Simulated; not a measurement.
# How copper reflects light

Copper (Cu), space group Fm3̄m (No. 225), a = 3.615 Å. The run used PBE, for independent particles, on a mesh of 22 × 22 × 22 k-points. The carriers enter as a Drude term with a damping of 0.05 eV, which is set by hand.

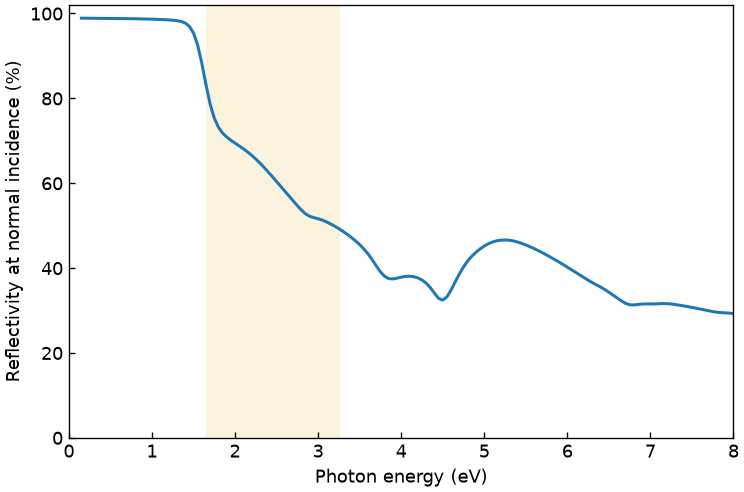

At 0.5 eV the metal reflects 99 % of the light. Within the visible range (shaded) the value runs between 49 and 83 %. Reflectivity falls under one half at 3.2 eV. The carriers alone would have a plasma energy of 8.9 eV; transitions between bands shape the curve as well. The steepest fall, near 1.6 eV, comes with transitions from the filled d bands. PBE puts these too close to the Fermi level, so a measured curve falls at a higher energy.

Local fields are left out.

Unless a measurement is named, the values are calculated.

Cost of the run (SCF and optical response, PBE, Cu, 1 atom, k-mesh 15×15×15, cutoff 420 eV, dense mesh 22×22×22): 11 s of wall time on 4 threads of Intel Xeon Platinum 8488C (Sapphire Rapids), shared host.
